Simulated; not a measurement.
# The crystal structure of LuCuTe₂

LuCuTe₂ in the trigonal space group P3̄m1, with a = 4.034 Å and c = 6.472 Å. This is the relaxed structure, by PBEsol with D3(BJ) dispersion.

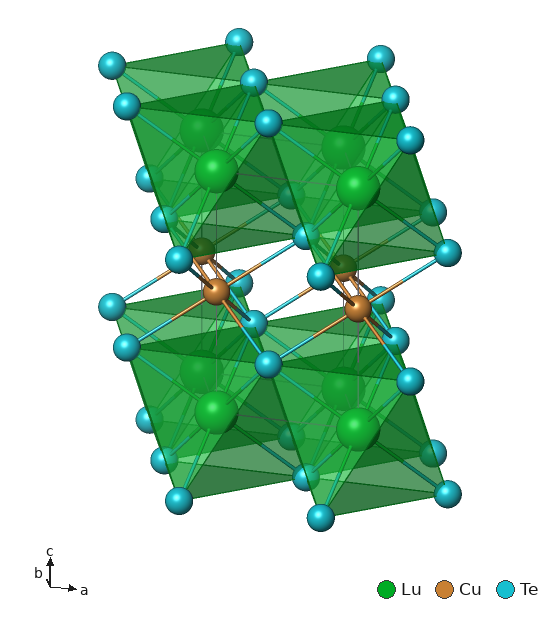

The Lu atoms sit inside the shaded polyhedra. Thin lines mark the conventional cell. Atoms beyond the cell are drawn where they complete the neighbours of those inside.

Around each Lu lie six Te, at the corners of an octahedron, 2.94 Å away. Each Cu has six Te neighbours, 2.74 Å away, at the corners of an octahedron. The LuTe₆ octahedra share edges with one another. The CuTe₆ octahedra share edges with one another. Each Te is bound to three Cu and three Lu. The bonds link all atoms into one three-dimensional net.

With 1 formula unit in a cell of 91.2 Å³ the density is 8.99 g/cm³. The structure is taken as given: this run doesn't tell whether it is the form that the compound takes at room conditions.

Cost of the run (cell relaxation, PBEsol+D3(BJ), LuCuTe2, 4 atoms, k-mesh 12×12×8, cutoff 420 eV): 78 s of wall time on 2 threads of Arm Neoverse V2, shared host.
